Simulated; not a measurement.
# O vacancy in B₂O₃: how the atoms around it move

An O vacancy in B₂O₃, a crystal with space group Cmc2₁: neutral, in a supercell of 79 atoms. The atoms were relaxed with PBEsol.

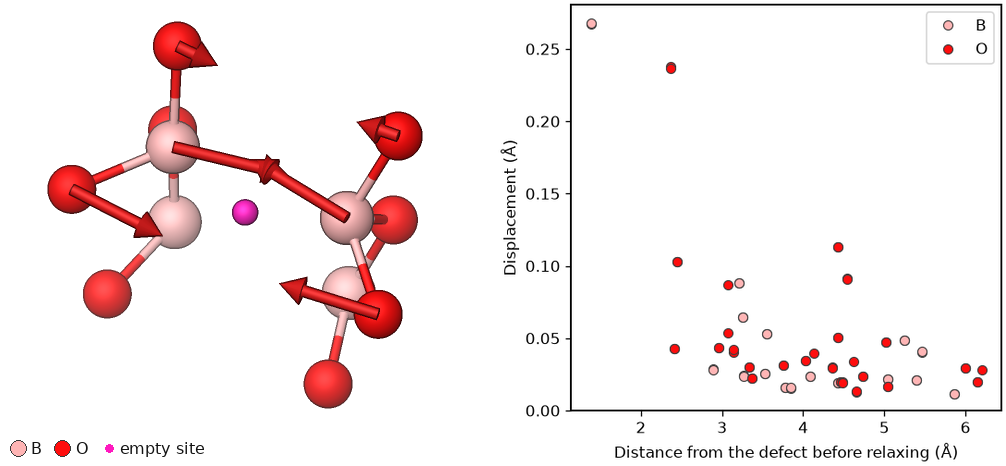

Left: the surroundings of the defect before relaxing, with arrows 6 times as long as the displacements. Right: how far each atom moves.

The nearest neighbours of the empty site are two B. Their distance from it shrinks from 1.38 to 1.16 Å on average. The largest displacement is 0.27 Å; beyond 4.1 Å, half the shortest distance between a defect and its periodic image, no atom moves by more than 0.12 Å.

The run (relaxation of atoms, PBEsol, B32O47, 79 atoms, k-mesh 1×1×1, cutoff 420 eV) took 61 s on 2 threads of Arm Neoverse V2, shared host.
